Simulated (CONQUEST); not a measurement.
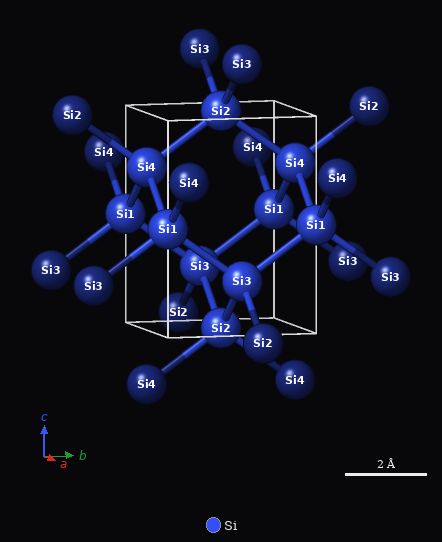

**Figure 1.** The structure as given in the input (ball-and-stick view of the cell of the calculation, seen slightly off an axis; neighbours outside the cell are drawn fainter; atoms are numbered from 1 in the order of the input). Near neighbours in the crystal (not all of them lie inside the picture): Si has 4 Si at 2.36 Å.

# Single-point calculation, with input and output: Si

The run: single-point calculation of Si (Fd-3m, 4 atoms in the cell). Method and program: Kohn-Sham DFT of a periodic cell, PBE, PseudoDojo NC PBE, no spin polarisation (CONQUEST 1.3).

The structure derives from a Materials Project entry.

Input file:
```
IO.Title Si
IO.Coordinates coords.dat
IO.FractionalAtomicCoords T
IO.Iprint 2
IO.Iprint_init 1
General.NumberOfSpecies 1
General.PseudopotentialType hamann
AtomMove.TypeOfRun static
AtomMove.FullStress T
Grid.GridCutoff 120
DM.SolutionMethod diagon
Diag.MPMesh T
Diag.GammaCentred T
Diag.MPMeshX 4
Diag.MPMeshY 4
Diag.MPMeshZ 3
Diag.kT 0.00183747
minE.SCTolerance 1e-6
SC.MaxIters 100
IO.AtomChargeOutput T
%block ChemicalSpeciesLabel
1 28.090 Si
%endblock
```

Command:
```bash
Conquest
```

Log:
```
Simulation cell dimensions:     7.2741 a0 x     7.2741 a0 x    10.2871 a0

      Atomic coordinates (a0)
         Atom         X         Y         Z  Species
            1    0.0000    0.0000    5.1436        1
            2    3.6370    3.6370    0.0000        1
            3    0.0000    3.6370    2.5718        1
            4    3.6370    0.0000    7.7153        1

         Monkhorst-Pack mesh:   4 x   4 x   3 gamma-centred
        This calculation includes non-local pseudopotentials,
         with a maximum core radius of      7.12043063

    Job title: Si
    Job to be run: static calculation

    Ground state search:
      Support functions represented with PAO basis
      1:1 PAO to SF mapping
      Non-spin-polarised electrons
      Solving for the K matrix using diagonalisation
      Using Fermi-Dirac smearing

    Integration grid size:     36 x   36 x   60

    Integration grid spacing:  0.202 a0 x 0.202 a0 x 0.171 a0

    Number of species:  1
    --------------------------------------------------------
    |   #  mass (au)  Charge (e)  SF Rad (a0)  NSF  Label  |
    --------------------------------------------------------
    |   1     28.090       4.000        7.476    9  Si     |
    --------------------------------------------------------
          SCF tolerance:                 0.00000100
          SCF iterations:               100

    The functional used will be GGA PBE96

           radial cut-off to be used is taken to be max PAO cut-off radius for this species:    7.120431

           greatest ang. mom. for making density from PAOs:  2
    Minimum blocs/proc is     1215. Maximum blocs/proc is     1215
    set_atom_dens: In set_atomic_density, electrons :      16.000000000000
 matrix_size & matrix_size_padH =           36          36

    Screened ion int: energy:     -10.922840079373 Ha

    new_SC_potl: Starting.  Tolerance:  0.10000E-05

    PulayMixSC: Starting Pulay mixing, A_up =  0.500 A_dn =  0.500
    PulayMixSC: Spin non-polarised calculation.
          Harris-Foulkes Energy            :       -16.846905342662481 Ha
          GroundState Energy (E-(1/2)TS)   :       -16.846905967371796 Ha
          Free Energy (E-TS)               :       -16.846906592081108 Ha
          DFT Total Energy                 :       -16.847156852234981 Ha
          Total number of electrons        :        16.000000000000384
    PulayMixSC: Pulay iteration     1 residual:              0.49805E-02
          Harris-Foulkes Energy            :       -16.847151154217368 Ha
          GroundState Energy (E-(1/2)TS)   :       -16.847151856227388 Ha
          Free Energy (E-TS)               :       -16.847152558237408 Ha
          DFT Total Energy                 :       -16.847171712031304 Ha
          Total number of electrons        :        16.000020163817858
    PulayMixSC: Pulay iteration     2 residual:              0.24856E-02
          Harris-Foulkes Energy            :       -16.847175764363676 Ha
          GroundState Energy (E-(1/2)TS)   :       -16.847176548799151 Ha
          Free Energy (E-TS)               :       -16.847177333234622 Ha
          DFT Total Energy                 :       -16.847175314813970 Ha
          Total number of electrons        :        16.000041737897014
    PulayMixSC: Pulay iteration     3 residual:              0.20180E-04
          Harris-Foulkes Energy            :       -16.847175817899586 Ha
          GroundState Energy (E-(1/2)TS)   :       -16.847176588325780 Ha
          Free Energy (E-TS)               :       -16.847177358751974 Ha
          DFT Total Energy                 :       -16.847175810860296 Ha
          Total number of electrons        :        16.000040130594481
    PulayMixSC: Pulay iteration     4 residual:              0.29981E-05
          Harris-Foulkes Energy            :       -16.847175820919336 Ha
          GroundState Energy (E-(1/2)TS)   :       -16.847176592560395 Ha
          Free Energy (E-TS)               :       -16.847177364201453 Ha
          DFT Total Energy                 :       -16.847175820451646 Ha
          Total number of electrons        :        16.000040979137740
    PulayMixSC: Pulay iteration     5 residual:              0.61584E-06
    PulayMixSC: Reached SCF tolerance of  0.61584E-06 after      5 iterations
      | Number of electrons      =        16.000041
      |* band energy as 2Tr[K.H] =        -6.133838035968227 Ha
      |  screened ion-ion energy =       -10.922840079372904 Ha
      |  Ha correction           =        -0.050176161425998 Ha
      |  XC correction           =         0.259675160656776 Ha
      | GS Energy as E-(1/2)TS   =       -16.847176592560395 Ha
      | Free Energy as E-TS      =       -16.847177364201453 Ha
      |* Harris-Foulkes energy   =       -16.847175820919336 Ha
      |* DFT total energy        =       -16.847175820451646 Ha
      |  estimated accuracy      =        -0.000000000467690 Ha

    force: Forces on atoms (Ha/a0)
    force:  Atom   X              Y              Z
    force:     1   0.0000000000   0.0000000000   0.0000000000
    force:     2  -0.0000000000   0.0000000000  -0.0000000000
    force:     3  -0.0000000000  -0.0000000000  -0.0000000000
    force:     4  -0.0000000000   0.0000000000  -0.0000000000

    force: Maximum force :        0.00000000(Ha/a0) on atom         3 in x direction
    force: Force Residual:        0.00000000 Ha/a0
    force: Total stress:         -7.38873690     0.00000000    -0.00000000 GPa
                             0.00000000    -7.38873690     0.00000000
                            -0.00000000     0.00000000    -5.94691718
    force: Average pressure:      6.90813032 GPa

    force: Finished force
    get_E_and_F: Change in energy during last step of electronic optimisation: -0.30197E-08

    BIBLIOGRAPHY: Please consider citing the following references in the conquest.bib file

    CONQUEST:         Bowler2002pt, Miyazaki2004, Nakata2020
    Basis:            Bowler2019
    DM:               Bowler:2006xr
    Pseudopotentials: Hamann2013, Bowler2019
    XC functional:    Perdew1996
```

File coords.dat:
```
    7.2740828284     0.0000000000     0.0000000000
    0.0000000000     7.2740828284     0.0000000000
    0.0000000000     0.0000000000    10.2871065889
4
  0.0000000000   0.0000000000   0.5000000000 1 T T T
  0.5000000000   0.5000000000   0.0000000000 1 T T T
  0.0000000000   0.5000000000   0.2500000000 1 T T T
  0.5000000000   0.0000000000   0.7500000000 1 T T T
```

Key numbers:

| quantity | value |
| --- | --- |
| outcome | converged |
| space group (tolerance 0.01 Å) | Fd-3m (227) |
| electrons treated | 16 |
| free energy | −458.4351 eV |
| Fermi energy | −5.049 eV |
| gap on the k-point mesh | 0.84 eV |
| pressure | 6.91 GPa |
| largest force (length of the vector) | under 0.001 eV/Å |
| hardware | 1 thread of Intel Xeon @ 2.90GHz (Ice Lake), 64 GiB of memory available, shared host |
| wall time | 14 s |
| peak memory | 0.37 GiB |

Remarks:

Points of doubt noted for this run: small atomic basis. The cell is under a pressure of 6.9 GPa at this level, so it is not at its equilibrium volume.
